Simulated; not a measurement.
# CdS: the band gap under zero-point and thermal motion, part 3 of 5

Aim: by how much do lattice vibrations shift the gap of CdS at 0 K and on heating? The cell was relaxed beforehand at this level; its volume lies 3.9 % under that of the starting entry.

DFT LDA, scalar-relativistic, plane waves, PAW; PAW set soft_1.

So far, gap on the ground-state mesh (eV): 0.947 in steps 2, 3, 4 and 5. Also highest frequency (cm⁻¹): step 5 (phonons) 308.

**6. The crystal at rest**

The undisplaced cell with the same mesh and settings, so that errors cancel in the differences.

System of this step: CdS. The cell holds 54 atoms: 27 Cd and 27 S. Cell: a = 12.212 Å, b = 12.212 Å, c = 12.212 Å, α = 60.0°, β = 60.0°, γ = 60.0°. It derives from CdS, repeated 3×3×3.

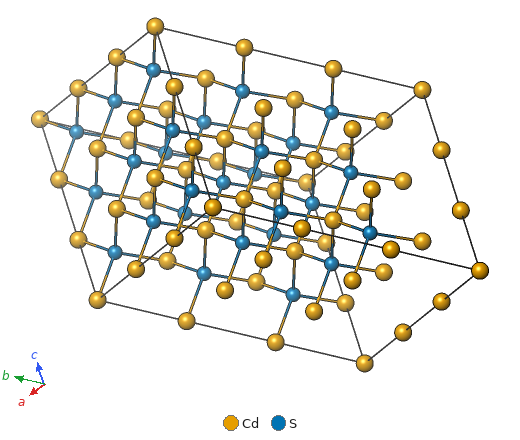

The cell of this step (cadmium orange, sulfur blue). Bonds to atoms that aren't drawn are left out. Some periodic images of atoms are drawn too.

input.yaml reads:

```yaml
crystal:
  lattice:
    - [0.0, 8.6353024611, 8.6353024611]
    - [8.6353024611, 0.0, 8.6353024611]
    - [8.6353024611, 8.6353024611, 0.0]
  atoms:
    - { symbol: Cd, position: [0.0, 0.0, 0.0] }
    - { symbol: Cd, position: [0.3333333333, 0.0, 0.0] }
    - { symbol: Cd, position: [0.6666666667, 0.0, 0.0] }
    - { symbol: Cd, position: [0.0, 0.3333333333, 0.0] }
    - { symbol: Cd, position: [0.3333333333, 0.3333333333, 0.0] }
    - { symbol: Cd, position: [0.6666666667, 0.3333333333, 0.0] }
    - { symbol: Cd, position: [0.0, 0.6666666667, 0.0] }
    - { symbol: Cd, position: [0.3333333333, 0.6666666667, 0.0] }
    - { symbol: Cd, position: [0.6666666667, 0.6666666667, 0.0] }
    - { symbol: Cd, position: [0.0, 0.0, 0.3333333333] }
    - { symbol: Cd, position: [0.3333333333, 0.0, 0.3333333333] }
    - { symbol: Cd, position: [0.6666666667, 0.0, 0.3333333333] }
    - { symbol: Cd, position: [0.0, 0.3333333333, 0.3333333333] }
    - { symbol: Cd, position: [0.3333333333, 0.3333333333, 0.3333333333] }
    - { symbol: Cd, position: [0.6666666667, 0.3333333333, 0.3333333333] }
    - { symbol: Cd, position: [0.0, 0.6666666667, 0.3333333333] }
    - { symbol: Cd, position: [0.3333333333, 0.6666666667, 0.3333333333] }
    - { symbol: Cd, position: [0.6666666667, 0.6666666667, 0.3333333333] }
    - { symbol: Cd, position: [0.0, 0.0, 0.6666666667] }
    - { symbol: Cd, position: [0.3333333333, 0.0, 0.6666666667] }
    - { symbol: Cd, position: [0.6666666667, 0.0, 0.6666666667] }
    - { symbol: Cd, position: [0.0, 0.3333333333, 0.6666666667] }
    - { symbol: Cd, position: [0.3333333333, 0.3333333333, 0.6666666667] }
    - { symbol: Cd, position: [0.6666666667, 0.3333333333, 0.6666666667] }
    - { symbol: Cd, position: [0.0, 0.6666666667, 0.6666666667] }
    - { symbol: Cd, position: [0.3333333333, 0.6666666667, 0.6666666667] }
    - { symbol: Cd, position: [0.6666666667, 0.6666666667, 0.6666666667] }
    - { symbol: S, position: [0.25, 0.25, 0.25] }
    - { symbol: S, position: [0.5833333333, 0.25, 0.25] }
    - { symbol: S, position: [0.9166666667, 0.25, 0.25] }
    - { symbol: S, position: [0.25, 0.5833333333, 0.25] }
    - { symbol: S, position: [0.5833333333, 0.5833333333, 0.25] }
    - { symbol: S, position: [0.9166666667, 0.5833333333, 0.25] }
    - { symbol: S, position: [0.25, 0.9166666667, 0.25] }
    - { symbol: S, position: [0.5833333333, 0.9166666667, 0.25] }
    - { symbol: S, position: [0.9166666667, 0.9166666667, 0.25] }
    - { symbol: S, position: [0.25, 0.25, 0.5833333333] }
    - { symbol: S, position: [0.5833333333, 0.25, 0.5833333333] }
    - { symbol: S, position: [0.9166666667, 0.25, 0.5833333333] }
    - { symbol: S, position: [0.25, 0.5833333333, 0.5833333333] }
    - { symbol: S, position: [0.5833333333, 0.5833333333, 0.5833333333] }
    - { symbol: S, position: [0.9166666667, 0.5833333333, 0.5833333333] }
    - { symbol: S, position: [0.25, 0.9166666667, 0.5833333333] }
    - { symbol: S, position: [0.5833333333, 0.9166666667, 0.5833333333] }
    - { symbol: S, position: [0.9166666667, 0.9166666667, 0.5833333333] }
    - { symbol: S, position: [0.25, 0.25, 0.9166666667] }
    - { symbol: S, position: [0.5833333333, 0.25, 0.9166666667] }
    - { symbol: S, position: [0.9166666667, 0.25, 0.9166666667] }
    - { symbol: S, position: [0.25, 0.5833333333, 0.9166666667] }
    - { symbol: S, position: [0.5833333333, 0.5833333333, 0.9166666667] }
    - { symbol: S, position: [0.9166666667, 0.5833333333, 0.9166666667] }
    - { symbol: S, position: [0.25, 0.9166666667, 0.9166666667] }
    - { symbol: S, position: [0.5833333333, 0.9166666667, 0.9166666667] }
    - { symbol: S, position: [0.9166666667, 0.9166666667, 0.9166666667] }
kpoints:
  mp_grid: { grid: [2, 2, 2] }
hamiltonian:
  xc: lda
  pseudopotentials: { kind: paw, paw: { folder: soft_1 }, xc_functional: pbe }
scf:
  occupations: { method: gaussian, width: 0.01 }
  n_extra_bands: 13
output:
  stress: true
  eigenvalues: true
  eigenstates: { kpoints: [[0.0, 0.0, 0.0], [0.0, 0.0, 0.0]] }
```

The run is started by

```bash
$ dft run input.yaml --threads 4 --pin off --max-ram 10240MiB --backend cpu --events-out ev --progress --plain --runs-dir out
```

Numbers of over 12 decimals in the logs are rounded to 6 here.

Log:

```text
[...]
Crystal: 54 atoms, lattice volume = 1287.842 Å³
Basis set: ecut = 420 eV, 25125 PW (Γ)
Bands: 364, of which v1, the nominal top of the filled ones, is band 351 counted from 1 (350 counted from 0)
Symmetry: 648 space group operations
[...]
k-points: 3 of 8
[...]
SCF iter   1: F=—  HF=-242696.613455 eV  |F-HF|=—  |Δ(HF+E_count)|=         —  Δρ=2.34e-2  dr2=6.02e0  ethr=3.10e-3  ⟨swp⟩=6.0  Hψ=4267  notcnv=0
[...]
SCF iter   8: F=-242694.868539 eV  HF=-242694.868539 eV  |F-HF|=2.84e-8  |Δ(HF+E_count)|=   3.61e-7  Δρ=2.00e-6  dr2=9.79e-8  ethr=1.42e-11  ⟨swp⟩=10.7  Hψ=5163  notcnv=0
SCF 1 converged in 8 iterations: F = -242694.868539 eV  dr2 = 9.79e-8
[...]
SCF converged after 8 iterations
Free energy (F): -242694.868539 eV
[...]
Internal energy: -242694.868539 eV  (E = F + TS)
E sigma→0 (E₀):  -242694.868539 eV
Fermi energy:    7.675336 eV
[...]
--- Stress (GPa, compression-positive) ---
        0.012503       0.000000       0.000000
       -0.000000       0.012503      -0.000000
       -0.000000       0.000000       0.012503
  P = ⅓ Tr σ = 0.0125 GPa (0.125 kbar)
--- Band table (eV) ---
  k-point 0: bands = [... 347 lower, 6.5654, 7.2028, 7.2028, 7.2028, 8.1478, 9.9970, 9.9970, 9.9970, ... 9 higher]
  k-point 1: bands = [... 347 lower, 6.9758, 6.9758, 6.9758, 6.9758, 9.3680, 9.3680, 10.0172, 10.7398, ... 9 higher]
  k-point 2: bands = [... 347 lower, 6.8387, 6.8387, 6.8387, 6.8387, 9.8634, 9.8634, 10.4232, 10.4232, ... 9 higher]
```

Run time: 1.8 min. Hardware: 4 threads of Arm Neoverse V1, shared host; peak memory 5.7 GiB; 7.1 min of CPU time.

This step gave:

```yaml
free_energy: -242694.8685 eV
pressure: 0.01250 GPa
energy_per_atom: -4494.3494 eV
```

From the run's Fermi level; bands 1 to 351 are filled. Levels at the listed points:

| k1 | k2 | k3 | band 349 (eV) | band 350 (eV) | band 351 (eV) | band 352 (eV) | band 353 (eV) | band 354 (eV) |
| --- | --- | --- | --- | --- | --- | --- | --- | --- |
| 0 | 0 | 0 | -0.4726 | -0.4726 | -0.4726 | 0.4724 | 2.322 | 2.322 |
| 0 | 0 | 0 | -0.4726 | -0.4726 | -0.4726 | 0.4724 | 2.322 | 2.322 |

The run ends at a pressure of 0.01 GPa.

**7. Displaced supercell, sign 1**

All modes are displaced at once by their r.m.s. amplitudes at 0 K with random signs.

input.yaml reads:

```yaml
crystal:
  lattice:
    - [0.0, 8.6353024611, 8.6353024611]
    - [8.6353024611, 0.0, 8.6353024611]
    - [8.6353024611, 8.6353024611, 0.0]
  atoms:
    - { symbol: Cd, position: [-0.001819645, 0.0048809415, 0.0025760762] }
    - { symbol: Cd, position: [0.3300276232, 0.001982016, 0.0005794891] }
    - { symbol: Cd, position: [0.6682120033, -0.0009027649, -0.0089565279] }
    - { symbol: Cd, position: [-0.0028330336, 0.3274109521, 0.0050313766] }
    - { symbol: Cd, position: [0.3269303485, 0.3393766072, -0.0014263621] }
    - { symbol: Cd, position: [0.6713605619, 0.3234986138, -0.0006652372] }
    - { symbol: Cd, position: [-0.0077654977, 0.6687224526, 0.0033127265] }
    - { symbol: Cd, position: [0.333037674, 0.6718151084, -0.0008831154] }
    - { symbol: Cd, position: [0.6573748143, 0.6626472082, 0.0088099266] }
    - { symbol: Cd, position: [-0.0009506147, -0.002699158, 0.34246516] }
    - { symbol: Cd, position: [0.3356963397, -0.0024707518, 0.3282267586] }
    - { symbol: Cd, position: [0.6680375483, 0.0011213251, 0.3306991946] }
    - { symbol: Cd, position: [0.0062017446, 0.3301116228, 0.327904575] }
    - { symbol: Cd, position: [0.3326059434, 0.3306262796, 0.3364783614] }
    - { symbol: Cd, position: [0.6645257311, 0.335623152, 0.3309855437] }
    - { symbol: Cd, position: [-0.0016348367, 0.6710390227, 0.3323656157] }
    - { symbol: Cd, position: [0.3322896494, 0.6640410407, 0.3416273653] }
    - { symbol: Cd, position: [0.6656000435, 0.6787030072, 0.3281085956] }
    - { symbol: Cd, position: [0.0037260822, -0.001296354, 0.660638745] }
    - { symbol: Cd, position: [0.3289208111, -0.0048027282, 0.6690968424] }
    - { symbol: Cd, position: [0.6613431483, -0.0018420721, 0.6711029198] }
    - { symbol: Cd, position: [0.0050641386, 0.3342089119, 0.6652041695] }
    - { symbol: Cd, position: [0.338756345, 0.3333573869, 0.6655287338] }
    - { symbol: Cd, position: [0.6665314764, 0.3307382478, 0.6687926109] }
    - { symbol: Cd, position: [0.0050110255, 0.6653512126, 0.669537391] }
    - { symbol: Cd, position: [0.3346212498, 0.6720793212, 0.6645132294] }
    - { symbol: Cd, position: [0.6740914232, 0.6596288206, 0.6645101146] }
    - { symbol: S, position: [0.2541942553, 0.2493754995, 0.2532168596] }
    - { symbol: S, position: [0.5840766756, 0.2543747742, 0.2481080381] }
    - { symbol: S, position: [0.9128481111, 0.248597779, 0.2494366866] }
    - { symbol: S, position: [0.2558031005, 0.5809710957, 0.2484718045] }
    - { symbol: S, position: [0.5804861494, 0.5817563343, 0.2487240553] }
    - { symbol: S, position: [0.9104334409, 0.5900484339, 0.2496202827] }
    - { symbol: S, position: [0.2459139786, 0.9091395771, 0.2613416999] }
    - { symbol: S, position: [0.5902531985, 0.9349621812, 0.2353579009] }
    - { symbol: S, position: [0.9291323771, 0.916571874, 0.2464340018] }
    - { symbol: S, position: [0.2509136174, 0.2542220011, 0.5857557138] }
    - { symbol: S, position: [0.5910571088, 0.2503134777, 0.576959183] }
    - { symbol: S, position: [0.9201945849, 0.2418238755, 0.5846298689] }
    - { symbol: S, position: [0.2525175538, 0.5849414579, 0.5903023832] }
    - { symbol: S, position: [0.5871329151, 0.5883008099, 0.5724569388] }
    - { symbol: S, position: [0.9205329269, 0.5830753468, 0.5896398484] }
    - { symbol: S, position: [0.2513045963, 0.9170711753, 0.5793895412] }
    - { symbol: S, position: [0.5819382291, 0.9108930844, 0.5842941695] }
    - { symbol: S, position: [0.9169276673, 0.9118785329, 0.5832886091] }
    - { symbol: S, position: [0.2432854351, 0.2533417561, 0.915240795] }
    - { symbol: S, position: [0.5717027379, 0.2555165414, 0.9137311559] }
    - { symbol: S, position: [0.9247338559, 0.2494695158, 0.9105581168] }
    - { symbol: S, position: [0.246306643, 0.5907737451, 0.9171401475] }
    - { symbol: S, position: [0.5800147731, 0.5829316506, 0.9177147895] }
    - { symbol: S, position: [0.9051062248, 0.5854026438, 0.9210960523] }
    - { symbol: S, position: [0.2584383258, 0.9125296694, 0.9183829166] }
    - { symbol: S, position: [0.5814065512, 0.9160231887, 0.9136040959] }
    - { symbol: S, position: [0.9210096813, 0.9204158665, 0.9134901466] }
kpoints:
  mp_grid: { grid: [2, 2, 2] }
hamiltonian:
  xc: lda
  pseudopotentials: { kind: paw, paw: { folder: soft_1 }, xc_functional: pbe }
scf:
  occupations: { method: gaussian, width: 0.01 }
  n_extra_bands: 13
output:
  forces: true
  stress: true
  eigenvalues: true
  eigenstates: { kpoints: [[0.0, 0.0, 0.0], [0.0, 0.0, 0.0]] }
```

Log:

```text
[...]
Crystal: 54 atoms, lattice volume = 1287.842 Å³
Basis set: ecut = 420 eV, 25125 PW (Γ)
Bands: 364, of which v1, the nominal top of the filled ones, is band 351 counted from 1 (350 counted from 0)
Symmetry: 1 space group operations
[...]
k-points: 8
[...]
SCF iter   1: F=—  HF=-242695.749393 eV  |F-HF|=—  |Δ(HF+E_count)|=         —  Δρ=2.34e-2  dr2=6.08e0  ethr=3.10e-3  ⟨swp⟩=6.0  Hψ=11454  notcnv=0
[...]
SCF iter   9: F=-242693.986362 eV  HF=-242693.986362 eV  |F-HF|=1.31e-9  |Δ(HF+E_count)|=   1.28e-9  Δρ=2.07e-6  dr2=9.59e-8  ethr=1.42e-11  ⟨swp⟩=9.8  Hψ=13354  notcnv=0
SCF 1 converged in 9 iterations: F = -242693.986362 eV  dr2 = 9.59e-8
[...]
SCF converged after 9 iterations
Free energy (F): -242693.986362 eV
[...]
Internal energy: -242693.986362 eV  (E = F + TS)
E sigma→0 (E₀):  -242693.986362 eV
Fermi energy:    7.675725 eV
[...]
--- Forces (eV/Å), atoms counted from 1 ---
  atom   1  Cd    -0.56478059     0.14611743     0.11435727
  atom   2  Cd     0.37445000     0.34203285     0.06348154
  atom   3  Cd    -0.06367993    -0.11423876     0.43380054
  atom   4  Cd     0.32491044    -0.31298376     0.38528845
  atom   5  Cd     0.27114630    -0.18124352    -0.19177233
  atom   6  Cd     0.13219762    -0.30951493     0.20879024
  atom   7  Cd    -0.24026016    -0.14655905     0.19662014
  atom   8  Cd    -0.26049600     0.27105862    -0.40137723
  atom   9  Cd    -0.28465176    -0.42651179     0.32747031
  atom  10  Cd    -0.04122817    -0.33592894     0.27213837
  atom  11  Cd     0.07610653     0.18350122     0.29922663
  atom  12  Cd     0.38834029     0.62899962     0.47120068
  atom  13  Cd     0.37543236    -0.16728747    -0.14073866
  atom  14  Cd     0.23918071     0.17464705     0.33405902
  atom  15  Cd    -0.00011799     0.09908236     0.10522079
  atom  16  Cd    -0.22800495     0.43312783    -0.10197373
  atom  17  Cd    -0.29157284    -0.04115625    -0.26692460
  atom  18  Cd    -0.10714229    -0.55396149    -0.09265303
  atom  19  Cd    -0.01113053     0.16026790    -0.38265317
  atom  20  Cd     0.22155939     0.07253506     0.43251010
  atom  21  Cd    -0.43340356    -0.30700165     0.27174781
  atom  22  Cd    -0.25826024    -0.42052661    -0.13248649
  atom  23  Cd     0.03643811     0.09917208     0.17788538
  atom  24  Cd    -0.04441052    -0.14215297     0.46848169
  atom  25  Cd     0.17252951     0.19703918    -0.18948905
  atom  26  Cd     0.06638147     0.54337938     0.02598324
  atom  27  Cd     0.26349919    -0.03398819    -0.17101145
  atom  28  S     -0.43557311    -0.47413302    -0.23267374
  atom  29  S     -0.33276230    -0.02215735    -0.32193629
  atom  30  S      0.16387003     0.47087877     0.13158297
  atom  31  S      0.38637317    -0.08050242    -0.26416715
  atom  32  S      0.80144804     0.48933150     0.21179123
  atom  33  S     -0.30641031     0.63492652    -0.08405962
  atom  34  S     -0.28580709    -0.41155620     0.69907402
  atom  35  S     -0.32411892    -0.15468734    -1.09158377
  atom  36  S      0.42962548    -0.38300550    -0.51366249
  atom  37  S     -0.54769634     0.21318962    -0.21429538
  atom  38  S      0.13960396     0.02532088    -0.47021501
  atom  39  S      0.46372894    -0.38865606     0.59737821
  atom  40  S     -0.39243025    -0.12208397    -0.30299326
  atom  41  S      0.16388007     0.37009339    -0.44060956
  atom  42  S     -0.51386696    -0.39244360     0.08607490
  atom  43  S      0.00586990    -0.13741039     0.20338073
  atom  44  S      0.05219142    -0.10942266     0.32984460
  atom  45  S      0.63710054     0.11958236    -0.23330323
  atom  46  S     -0.00568219     0.44904526     0.17109350
  atom  47  S     -0.18001517     0.65954987     0.21032326
  atom  48  S      0.29811353    -0.32730703    -0.46148574
  atom  49  S     -0.12869355    -0.12456027    -0.19718384
  atom  50  S     -0.57953232     0.16590653    -0.02571291
  atom  51  S     -0.25391641     0.42344767     0.22104474
  atom  52  S      0.35931841    -0.87016248    -0.09154221
  atom  53  S      0.30364280     0.28817125    -0.29528200
  atom  54  S     -0.03129823    -0.16925834    -0.13808215
  max |Σ_I F_I| component: 1.77e-5 eV/Å
--- Stress (GPa, compression-positive) ---
        0.227512       0.426375      -0.031940
        0.426375       0.206169      -0.014378
       -0.031940      -0.014378       0.145876
  P = ⅓ Tr σ = 0.1932 GPa (1.932 kbar)
--- Band table (eV; the first three rows and the last of 8) ---
  k-point 0: bands = [... 347 lower, 6.6622, 7.2045, 7.2093, 7.2141, 8.1373, 9.8872, 9.9199, 9.9569, ... 9 higher]
  k-point 1: bands = [... 347 lower, 6.9641, 6.9736, 6.9904, 7.0102, 9.3417, 9.3633, 10.0118, 10.5997, ... 9 higher]
  k-point 2: bands = [... 347 lower, 6.9476, 6.9523, 7.0111, 7.0385, 9.3254, 9.3709, 9.9807, 10.5842, ... 9 higher]
  k-point 7: bands = [... 347 lower, 6.9518, 6.9725, 6.9991, 7.0152, 9.3506, 9.3635, 10.0149, 10.6367, ... 9 higher]
```

Wall time 3.9 min (4 threads); peak memory 8.3 GiB; 15 min of CPU time.

This step gave:

* free energy: -242693.9864 eV
* pressure: 0.1932 GPa
* energy per atom: -4494.3331 eV

From the run's Fermi level; bands 1 to 351 are filled. Levels at the listed points:

| k1 | k2 | k3 | band 349 (eV) | band 350 (eV) | band 351 (eV) | band 352 (eV) | band 353 (eV) | band 354 (eV) |
| --- | --- | --- | --- | --- | --- | --- | --- | --- |
| 0 | 0 | 0 | -0.4712 | -0.4664 | -0.4616 | 0.4616 | 2.211 | 2.244 |
| 0 | 0 | 0 | -0.4712 | -0.4664 | -0.4616 | 0.4616 | 2.211 | 2.244 |

Force (size) by element, in eV/Å:

| element | atoms | mean | spread (r.m.s.) | least | largest |
| --- | --- | --- | --- | --- | --- |
| Cd | 27 | 0.46 | 0.14 | 0.14 | 0.88 |
| S | 27 | 0.61 | 0.22 | 0.22 | 1.15 |

The atoms with the largest values:

| atom | x, y, z (Å) | force (eV/Å) |
| --- | --- | --- |
| S35 | 10.11, 7.13, 13.17 | -0.32, -0.15, -1.09 |
| S32 | 7.17, 7.16, 10.04 | 0.80, 0.49, 0.21 |
| S52 | 15.81, 10.16, 10.11 | 0.36, -0.87, -0.09 |
| Cd12 | 2.87, 8.62, 5.78 | 0.39, 0.63, 0.47 |
| S34 | 10.11, 4.38, 9.97 | -0.29, -0.41, 0.70 |
| S39 | 7.14, 12.99, 10.03 | 0.46, -0.39, 0.60 |
| S36 | 10.04, 10.15, 15.94 | 0.43, -0.38, -0.51 |
| S47 | 10.10, 12.83, 7.14 | -0.18, 0.66, 0.21 |

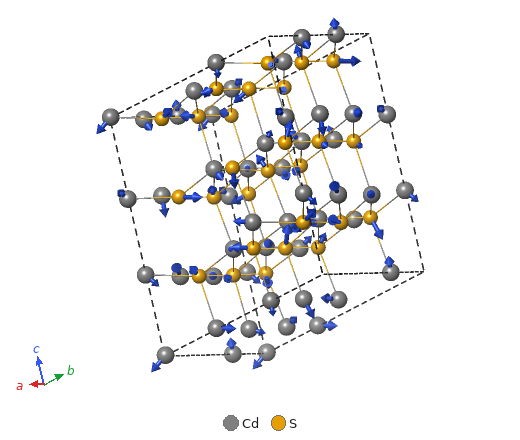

Force as arrows, the longest 1.15 eV/Å. Bonds to atoms that aren't drawn are left out. Some periodic images of atoms are drawn too.

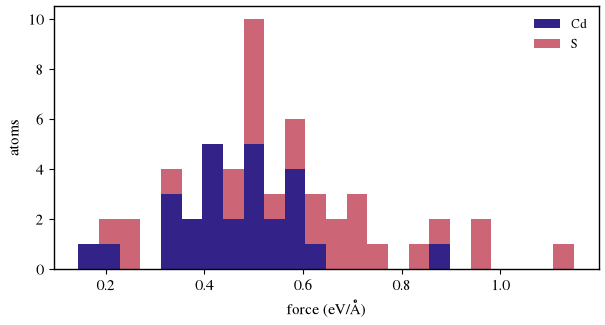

Force as a stacked histogram.

(Part 3 of 5 ends here.)

[Launcher and loader lines and one remark on files are left out of these logs.]

[Logs are printed without paths, hosts, clocks, repeated set-up lines and the standing remarks that a program may print on its own settings, such as how far it seeks lower states.]

[Hosts, paths, dates, database ids (printed as entryN), source tags and the programs' standing remarks are cut or masked in the printed files.]
